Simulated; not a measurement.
GeH3OF3: single-point calculation

GeH3OF3, computed with RKS PBE0-D4/def2-TZVPP.

The geometry is a transition state. The reaction was set up to form Ge1–O7 and H2–H6 and to break Ge1–H2 and H6–O7 (atoms counted from 1 in the order of the input); sticks are drawn by distance alone. The geometry comes from this level: PBE0-D4/def2-TZVP.

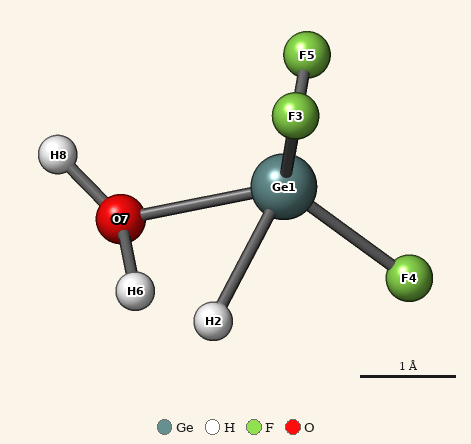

Fig. 1: The structure as given in the input (ball-and-stick view, seen at a tilt; atoms are numbered from 1 in the order of the input). Sticks mark near contacts.

**Summary**

| quantity | value |
| --- | --- |
| outcome | converged |
| total energy | −66753.9944 eV |
| mean-field energy | −66753.8841 eV |
| dispersion energy | −0.1103 eV |
| SCF solution under orbital rotations | stable |
| HOMO | −9.64 eV |
| LUMO | −1.18 eV |
| hardware | 8 threads of Arm Neoverse V1, 23 GiB of memory available, shared host |
| wall time | 1.4 s (CPU time 9.6 s) |
| peak memory | 0.53 GiB |

**Input file**
```yaml
crystal:
  periodic: [false, false, false]
  atoms:
    - {symbol: Ge, position_ang: [-0.497296, 0.336920, -0.142334]}
    - {symbol: H, position_ang: [-0.440671, -1.445853, -0.202888]}
    - {symbol: F, position_ang: [-0.618489, 0.352637, -1.852815]}
    - {symbol: F, position_ang: [-1.962177, 0.270087, 0.738905]}
    - {symbol: F, position_ang: [-0.068549, 1.985743, 0.108623]}
    - {symbol: H, position_ang: [0.527274, -1.258062, 0.180020]}
    - {symbol: O, position_ang: [1.090192, -0.308224, 0.658095]}
    - {symbol: H, position_ang: [1.969716, 0.066852, 0.512293]}
basis:
  gaussian: {orbitals: def2-TZVPP}
hamiltonian: {xc: pbe0, dispersion: d4}
output: {orbitals: {seedname: orbitals}}
```

Launched with:
```bash
dft run in.yaml --threads 8 --pin off --events-out ev --progress --plain --max-ram 19148MiB
```

**Log**
```
Functional definition: PBE0
  name "PBE0"
  cite "Adamo & Barone, J. Chem. Phys. 110, 6158 (1999) doi:10.1063/1.478522"
  cite "Perdew, Burke & Ernzerhof, Phys. Rev. Lett. 77, 3865 (1996) doi:10.1103/PhysRevLett.77.3865"
  parent pbe
  parameter a = 0.25
  parameter kappa = 0.804
  parameter beta = 0.06672455060314922
  exchange = (1 - a)*pbe_x(kappa = kappa, mu = beta*pi^2/3) + a*exact_x
  correlation = pbe_c(beta = beta)
1197 factors; their error is unknown
mean field evaluation 1: about -66746.3574 eV, gradient 7.3e1 eV
mean field evaluation 2: about -66734.3198 eV, gradient 1.2e2 eV
mean field evaluation 4: about -66753.5519 eV, gradient 4.7e0 eV
mean field evaluation 8: about -66753.5832 eV, gradient 5.2e-2 eV
mean field evaluation 16: about -66753.8841 eV, gradient 1.6e-4 eV
mean field -66753.88411167 eV, -2453.1599936962 hartree, gradient 7.6e-5 eV, S^2 0.000000; 0 other end points of the search recorded, 0 dependent functions left out
reference -66753.88413272 eV, -2453.1599944696 hartree; 35, 35 occupied and 179, 179 virtual orbitals, 1197 factors
Total energy: -66753.99444146 eV, -2453.1640482412 hartree
```

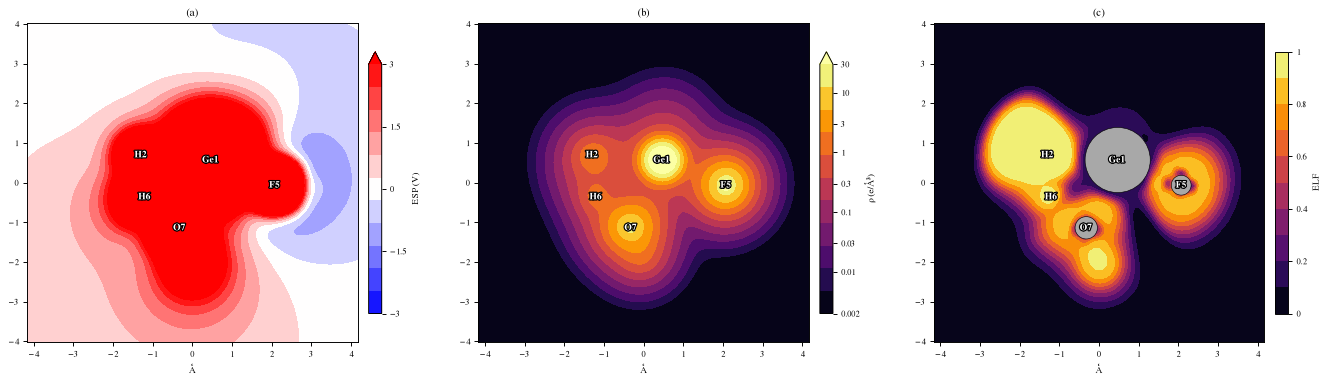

Fig. 2: (a) electrostatic potential; (b) electron density; (c) ELF on the plane of atoms H2, Ge1 and F5. Grey discs, where drawn, cover atomic cores. Atoms in the plane: Ge, H, F and O. Ge–F (1.72 Å): ρ is about 1 e/Å³ halfway; the ELF peaks at about 0.80 in the valence shell of F, 0.6 Å from its nucleus, and is about 0.30 at the midpoint. Ge–O (1.89 Å): ρ is about 0.76 e/Å³ halfway; the ELF peaks at about 0.85 in the valence shell of O, 0.6 Å from its nucleus, and is about 0.30 at the midpoint. Ge–H (1.78 Å): ρ is about 0.59 e/Å³ halfway; the ELF climbs to about 1 towards the hydrogen, as it does in any bond to H.

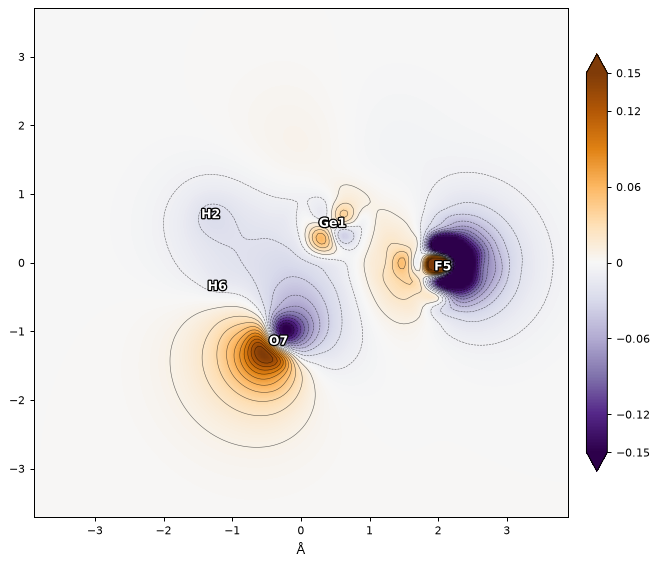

Fig. 3: The HOMO−1 on the plane of atoms H2, Ge1 and O7 (values in Å⁻³ᐟ²; the overall sign is arbitrary). Its energy is −11.37 eV.

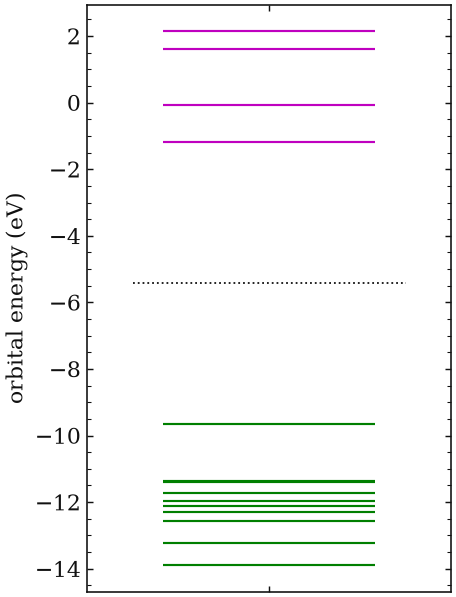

Fig. 4: Orbital energies near the frontier; the dotted line parts filled from empty levels, and levels within 0.02 eV of each other stand side by side. Highest filled −9.64 eV, lowest empty −1.18 eV, 8.46 eV apart.
